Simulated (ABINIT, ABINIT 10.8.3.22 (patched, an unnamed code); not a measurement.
## Converging GW for Li2HN (R3m) in ABINIT

Aim: raise bands and screening cutoff together for Li2HN (R3m) and follow gap and time.

Main program and level: ABINIT 10.8.3.22 (patched build); PBEsol and many-body steps on it, plane waves.

## 1. Starting point

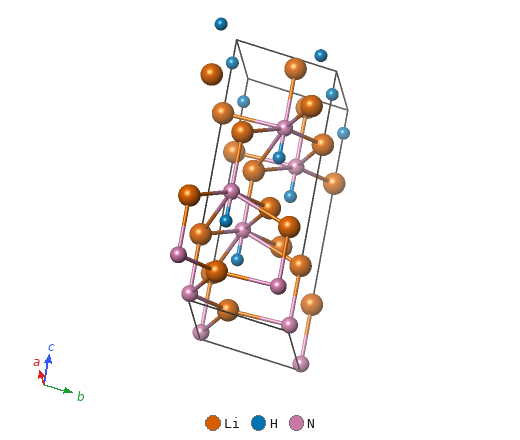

Start, viewed from a free direction; lithium orange, hydrogen blue, nitrogen pink. 2×1×1 cells are drawn. This picture shows the conventional cell, with its axes. Bonds to atoms that aren't drawn are left out. Some periodic images of atoms are drawn too.

The cell and positions are those that the Materials Project relaxed with its own functionals (PBE, PBE+U or r2SCAN), kept fixed.

## 2. Empty states on the mesh, 4×4×4 mesh, 91 bands

This step: ABINIT 10.8.3.22 (patched build); DFT, PBEsol, plane waves, norm-conserving pseudopotentials.

The sums over transitions need many empty states on a uniform mesh; this step solves for them.

Input file run.abi:

```
acell 3*1.0 Angstrom
rprim 
  1.801550854310 1.040125870694 3.032341226900
  -1.801550854310 1.040125870694 3.032341226900
  0.000000000000 -2.080251741389 3.032341226900
ntypat 3
znucl 3 1 7
natom 4
typat 1 1 2 3
xred 
  0.282210000000 0.282210000000 0.282210000000
  0.747246000000 0.747246000000 0.747246000000
  0.088517000000 0.088517000000 0.088517000000
  0.975026000000 0.975026000000 0.975026000000
pp_dirpath "pseudos"
pseudos "Li.upf, H.upf, N.upf"
ecut 36
ngkpt 4 4 4
nshiftk 1
shiftk 0 0 0
kptopt 1
chksymbreak 0
iscf -2
irdden 1
istwfk *1
nband 91
nbdbuf 8
tolwfr 1e-09
nstep 60
prtvol 0
indata_prefix "in"
outdata_prefix "out"
tmpdata_prefix "tmp"
```

Run with:

```console
$ abinit run.abi > log
```

Numbers of over 12 decimals in the logs are rounded to 6 here.

The log of the run:

```text
.Version 10.8.3.22 of ABINIT. v10.8.2 released Aug 2026.

 Symmetries : space group R3 m (#160); Bravais hR (rhombohedral)
[... echo of the input left out ...]
== DATASET  1 ==================================================================
-   mpi_nproc: 1, omp_nthreads: -1 (-1 if OMP is not activated)

--- !DatasetInfo
iteration_state: {dtset: 1, }
dimensions: {natom: 4, nkpt: 13, mband: 91, nsppol: 1, nspinor: 1, nspden: 1, mpw: 2393, }
cutoff_energies: {ecut:  36.0, pawecutdg:  -1.0, }
[...]
3.38784    3.46328    3.47474    3.47474    3.55878    3.55878    3.56822    3.60286
   3.60286    3.61822    3.61822    3.66678    3.68075    3.68075    3.72990    3.72993
   3.73372    3.75151    3.77851
 prteigrs : prtvol=0 or 1, do not print more k-points.

== END DATASET(S) ==============================================================
================================================================================

 -outvars: echo values of variables after computation  --------
            nband          91
             nkpt          13
          spgroup         160
 [... the other variables as echoed above ...]

 Calculation completed.
```

Elapsed: 52 s, on 1 MPI rank of Intel Xeon Platinum 8559C (Emerald Rapids), shared host; peak memory 0.1 GiB.

Numbers from this step:

```
gap                                                           : 2.408 eV
k of the valence top                                          : 0, 0, 0
k of the conduction bottom                                    : 0, 0, 0
least direct gap                                              : 2.408 eV
k points computed                                             : 13
lowest point of the top converged band, above the valence top : 89.4855 eV
```

On this mesh the gap is 2.408 eV.

The density comes from a self-consistent run that is not shown.

## 3. Screening, 4×4×4 mesh, 15 bands, screening to 62.6 eV

The RPA dielectric matrix is built and inverted for each q.

This step: RPA screening on PBEsol, plane waves, norm-conserving pseudopotentials.

Edit run.abi of step 2 so:

```diff
@@ -22,10 +22,11 @@
 chksymbreak 0
-iscf -2
-irdden 1
 istwfk *1
-nband 91
-nbdbuf 8
-tolwfr 1e-09
-nstep 60
-prtvol 0
+occopt 1
+irdwfk 1
+optdriver 3
+nband 15
+ecuteps 2.3
+inclvkb 2
+awtr 1
+symchi 1
 indata_prefix "in"
```

Run with:

```console
$ abinit run.abi > log
```

The log of the run:

```text
.Version 10.8.3.22 of ABINIT. v10.8.2 released Aug 2026.

 Symmetries : space group R3 m (#160); Bravais hR (rhombohedral)
[... echo of the input left out ...]
== DATASET  1 ==================================================================
-   mpi_nproc: 1, omp_nthreads: -1 (-1 if OMP is not activated)

--- !DatasetInfo
iteration_state: {dtset: 1, }
dimensions: {natom: 4, nkpt: 13, mband: 15, nsppol: 1, nspinor: 1, nspden: 1, mpw: 2393, }
cutoff_energies: {ecut:  36.0, pawecutdg:  -1.0, }
electrons: {nelect:   1.20000000E+01, charge:   0.00000000E+00, occopt:   1.00000000E+00, tsmear:   1.00000000E-02, }

 SCREENING: Calculation of the susceptibility and dielectric matrices

 Based on a program developped by R.W. Godby, V. Olevano, G. Onida, and L. Reining.
 Incorporated in ABINIT by V. Olevano, G.-M. Rignanese, and M. Torrent.
.Using double precision arithmetic ; gwpc =  8

[... cell and pseudopotentials left out ...]
--------------------------------------------------------------------------------

 ==== K-mesh for the wavefunctions ====
 Number of points in the irreducible wedge :    13
[... list of points left out ...]
 Together with  6 symmetry operations and time-reversal symmetry
 yields    64 points in the full Brillouin Zone.

 ==== Q-mesh for the screening function ====
 Number of points in the irreducible wedge :    13
[... list of points left out ...]
 Together with  6 symmetry operations and time-reversal symmetry
 yields    64 points in the full Brillouin Zone.

 setmesh: FFT mesh size selected  =    24x   24x   24
          total number of points  =        13824

 vcoul_init : cutoff-mode = AUXILIARY_FUNCTION
 q-points for optical limit:   1
     1)      0.000010    0.000020    0.000030

- screening: taking advantage of time-reversal symmetry
- Maximum band index for partially occupied states nbvw = 6
- Remaining bands to be divided among processors   nbcw = 9
- Number of bands treated by each node ~9

 Number of electrons calculated from density =   12.0000; Expected =   12.0000
 average of density, n =  0.052158
 r_s =    1.6603
 omega_plasma =   22.0301 [eV]

 calculating chi0 at frequencies [eV] :
  1    0.000000E+00    0.000000E+00
  2    0.000000E+00    2.203013E+01

--------------------------------------------------------------------------------
  q-point number  1        q = ( 0.000000, 0.000000, 0.000000) [r.l.u.]
--------------------------------------------------------------------------------
[... chi0 elements left out ...]
 For q-point:  0.000010 0.000020 0.000030
  dielectric constant =   3.6546
  dielectric constant without local fields =   4.0755

  Average fulfillment of the sum rule on Im[epsilon] for q-point    1 :     17.94  [%]
[... wings left out ...]
  q-point number  2        q = ( 0.250000, 0.000000, 0.000000) [r.l.u.]
--------------------------------------------------------------------------------
[... chi0 elements left out ...]
  Average fulfillment of the sum rule on Im[epsilon] for q-point    2 :     41.95  [%]

 [... 11 further q-points ...]
```

Run time: 5 s. Hardware: 1 MPI rank; peak memory 0.14 GiB.

Numbers from this step:

```yaml
eps_infinity_with_local_fields_on_this_mesh_along_the_program_s_q_direction: 3.655
the_same_without_local_fields: 4.075
plasma_frequency: 22.03 eV
plane_waves_in_the_screening_matrix: 33
```

Local fields lower ε∞ by 10 %. On a Γ-centred mesh this coarse the value itself is usually too large, while a short band sum pulls it down.

## 4. 15 bands, 62.6 eV

The self-energy is evaluated for the states that the input lists, and the levels follow from it, in one-shot runs by the linearised quasiparticle equation.

This step: G0W0 on PBEsol, plane waves, norm-conserving pseudopotentials.

Edit run.abi of step 3 so:

```diff
@@ -25,8 +25,15 @@
 irdwfk 1
-optdriver 3
+optdriver 4
 nband 15
+gwcalctyp 0
+ecutsigx 36
+symsigma 1
+nkptgw 1
+kptgw 
+  0.0000000000 0.0000000000 0.0000000000
+bdgw 
+  5 8
 ecuteps 2.3
-inclvkb 2
-awtr 1
-symchi 1
+irdscr 1
+ppmodel 1
 indata_prefix "in"
```

Run with:

```console
$ abinit run.abi > log
```

The log of the run:

```text
.Version 10.8.3.22 of ABINIT. v10.8.2 released Aug 2026.

 Symmetries : space group R3 m (#160); Bravais hR (rhombohedral)
[... echo of the input left out ...]
== DATASET  1 ==================================================================
-   mpi_nproc: 1, omp_nthreads: -1 (-1 if OMP is not activated)

--- !DatasetInfo
iteration_state: {dtset: 1, }
dimensions: {natom: 4, nkpt: 13, mband: 15, nsppol: 1, nspinor: 1, nspden: 1, mpw: 2393, }
cutoff_energies: {ecut:  36.0, pawecutdg:  -1.0, }
electrons: {nelect:   1.20000000E+01, charge:   0.00000000E+00, occopt:   1.00000000E+00, tsmear:   1.00000000E-02, }

 SIGMA: Calculation of the GW corrections

 Based on a program developped by R.W. Godby, V. Olevano, G. Onida, and L. Reining.
 Incorporated in ABINIT by V. Olevano, G.-M. Rignanese, and M. Torrent.
.Using double precision arithmetic ; gwpc =  8

[... cell and pseudopotentials left out ...]
--------------------------------------------------------------------------------

 ==== K-mesh for the wavefunctions ====
 Number of points in the irreducible wedge :    13
[... list of points left out ...]
 Together with  6 symmetry operations and time-reversal symmetry
 yields    64 points in the full Brillouin Zone.

 ==== Q-mesh for screening function ====
 Number of points in the irreducible wedge :    13
[... list of points left out ...]
 Together with  6 symmetry operations and time-reversal symmetry
 yields    64 points in the full Brillouin Zone.

 vcoul_init : cutoff-mode = AUXILIARY_FUNCTION
 q-points for optical limit:   1
     1)      0.000010    0.000020    0.000030
 setmesh: FFT mesh size selected  =    40x   40x   40
          total number of points  =        64000

 Number of electrons calculated from density =   12.0000; Expected =   12.0000
 average of density, n =  0.052158
 r_s =    1.6603
 omega_plasma =   22.0301 [eV]

 === KS Band Gaps ===
  >>>> For spin  1
   Minimum direct gap =   2.4084 [eV], located at k-point      :   0.0000  0.0000  0.0000
   Fundamental gap    =   2.4084 [eV], Top of valence bands at :   0.0000  0.0000  0.0000
                                       Bottom of conduction at :   0.0000  0.0000  0.0000
 SIGMA fundamental parameters:
 PLASMON POLE MODEL  1
 number of plane-waves for SigmaX                 2373
 number of plane-waves for SigmaC and W             33
 number of plane-waves for wavefunctions          2373
 number of bands                                    15
 number of independent spin polarizations            1
 number of spinorial components                      1
 number of k-points in IBZ                          13
 number of q-points in IBZ                          13
 number of symmetry operations                       6
 number of k-points in BZ                           64
 number of q-points in BZ                           64
 number of frequencies for dSigma/dE                 9
 frequency step for dSigma/dE [eV]                0.25
 number of omega for Sigma on real axis              0
 max omega for Sigma on real axis  [eV]           0.00
 zcut for avoiding poles [eV]                     0.10

 EPSILON^-1 parameters (SCR file):
 dimension of the eps^-1 matrix on file             33
 dimension of the eps^-1 matrix used                33
 number of plane-waves for wavefunctions          2373
 number of bands                                    15
 number of q-points in IBZ                          13
 number of frequencies                               2
 number of real frequencies                          1
 number of imag frequencies                          1

 matrix elements of self-energy operator (all in [eV])

 Perturbative Calculation

--- !SelfEnergy_ee
iteration_state: {dtset: 1, }
kpoint     : [   0.000,    0.000,    0.000, ]
spin       : 1
KS_gap     :    2.408
QP_gap     :    3.880
Delta_QP_KS:    1.471
data: !SigmaeeData |
     Band     E0 <VxcDFT>   SigX SigC(E0)      Z dSigC/dE  Sig(E)    E-E0       E
        5   1.344 -15.942 -19.982   3.824   0.777  -0.288 -16.109  -0.167   1.177
        6   1.344 -15.942 -19.982   3.824   0.777  -0.288 -16.109  -0.167   1.177
        7   3.753 -10.253  -5.816  -2.854   0.824  -0.214  -8.949   1.304   5.057
        8   8.129  -9.332  -4.079  -3.008   0.828  -0.207  -7.473   1.859   9.987

== END DATASET(S) ==============================================================
================================================================================

 -outvars: echo values of variables after computation  --------
           etotal      0.0000000000E+00
            nband          15
             nkpt          13
          spgroup         160
 [... the other variables as echoed above ...]

 Calculation completed.
```

Wall time 1.8 s (1 MPI rank); peak memory 0.16 GiB.

Numbers from this step:

* G0W0 gap on the points computed: 3.880 eV
* starting gap on the mesh: 2.408 eV
* k of the valence top: 0, 0, 0
* k of the conduction bottom: 0, 0, 0
* Z at the valence top: 0.777
* Z at the conduction bottom: 0.824
* least direct G0W0 gap on the computed points: 3.880 eV

The gap on the mesh goes from 2.41 eV to 3.88 eV, a correction of +1.47 eV.

## 5. Screening, 4×4×4 mesh, 37 bands, screening to 114.3 eV

This step: RPA screening on PBEsol, plane waves, norm-conserving pseudopotentials.

Edit run.abi of step 4 so:

```diff
@@ -25,15 +25,8 @@
 irdwfk 1
-optdriver 4
-nband 15
-gwcalctyp 0
-ecutsigx 36
-symsigma 1
-nkptgw 1
-kptgw 
-  0.0000000000 0.0000000000 0.0000000000
-bdgw 
-  5 8
-ecuteps 2.3
-irdscr 1
-ppmodel 1
+optdriver 3
+nband 37
+ecuteps 4.2
+inclvkb 2
+awtr 1
+symchi 1
 indata_prefix "in"
```

Run with:

```console
$ abinit run.abi > log
```

The log of the run:

```text
.Version 10.8.3.22 of ABINIT. v10.8.2 released Aug 2026.

 Symmetries : space group R3 m (#160); Bravais hR (rhombohedral)
[... echo of the input left out ...]
== DATASET  1 ==================================================================
-   mpi_nproc: 1, omp_nthreads: -1 (-1 if OMP is not activated)

--- !DatasetInfo
iteration_state: {dtset: 1, }
dimensions: {natom: 4, nkpt: 13, mband: 37, nsppol: 1, nspinor: 1, nspden: 1, mpw: 2393, }
cutoff_energies: {ecut:  36.0, pawecutdg:  -1.0, }
electrons: {nelect:   1.20000000E+01, charge:   0.00000000E+00, occopt:   1.00000000E+00, tsmear:   1.00000000E-02, }

 SCREENING: Calculation of the susceptibility and dielectric matrices

 Based on a program developped by R.W. Godby, V. Olevano, G. Onida, and L. Reining.
 Incorporated in ABINIT by V. Olevano, G.-M. Rignanese, and M. Torrent.
.Using double precision arithmetic ; gwpc =  8

[... cell and pseudopotentials left out ...]
--------------------------------------------------------------------------------

 ==== K-mesh for the wavefunctions ====
 Number of points in the irreducible wedge :    13
[... list of points left out ...]
 Together with  6 symmetry operations and time-reversal symmetry
 yields    64 points in the full Brillouin Zone.

 ==== Q-mesh for the screening function ====
 Number of points in the irreducible wedge :    13
[... list of points left out ...]
 Together with  6 symmetry operations and time-reversal symmetry
 yields    64 points in the full Brillouin Zone.

 setmesh: FFT mesh size selected  =    25x   25x   25
          total number of points  =        15625

 vcoul_init : cutoff-mode = AUXILIARY_FUNCTION
 q-points for optical limit:   1
     1)      0.000010    0.000020    0.000030

- screening: taking advantage of time-reversal symmetry
- Maximum band index for partially occupied states nbvw = 6
- Remaining bands to be divided among processors   nbcw = 31
- Number of bands treated by each node ~31

 Number of electrons calculated from density =   12.0000; Expected =   12.0000
 average of density, n =  0.052158
 r_s =    1.6603
 omega_plasma =   22.0301 [eV]

 calculating chi0 at frequencies [eV] :
  1    0.000000E+00    0.000000E+00
  2    0.000000E+00    2.203013E+01

--------------------------------------------------------------------------------
  q-point number  1        q = ( 0.000000, 0.000000, 0.000000) [r.l.u.]
--------------------------------------------------------------------------------
[... chi0 elements left out ...]
 For q-point:  0.000010 0.000020 0.000030
  dielectric constant =   3.6342
  dielectric constant without local fields =   4.1518

  Average fulfillment of the sum rule on Im[epsilon] for q-point    1 :     50.84  [%]
[... wings left out ...]
  q-point number  2        q = ( 0.250000, 0.000000, 0.000000) [r.l.u.]
--------------------------------------------------------------------------------
[... chi0 elements left out ...]
  Average fulfillment of the sum rule on Im[epsilon] for q-point    2 :     68.56  [%]

 [... 11 further q-points ...]
```

It took 16 s on 1 MPI rank; peak memory 0.2 GiB.

This step gave:

```yaml
eps_infinity_with_local_fields_on_this_mesh_along_the_program_s_q_direction: 3.634
the_same_without_local_fields: 4.152
plasma_frequency: 22.03 eV
plane_waves_in_the_screening_matrix: 101
```

[end of part 1 of 2]

[Paths, hosts, dates, memory and timing lines, banners, echoed tables and standing remarks are left out of the program output.]

[Logs are printed without paths, hosts, clocks, repeated set-up lines and the standing remarks that a program may print on its own settings, such as how far it seeks lower states.]

[Runs of the session that timed out or met a known fault of the program may be left out.]

[Hosts, paths, dates, database ids (printed as entryN), source tags and the programs' standing remarks are cut or masked in the printed files.]

[G0W0 gaps are taken among the corrected bands and points alone; a level outside them can change the order at an edge.]

[Where the unnamed code stands beside ABINIT at settings called matched, ABINIT's density can come from a denser mesh and the files from another edition; pairs whose starting gaps differed by over 0.03 eV were left out, so agreement reads better than it is.]
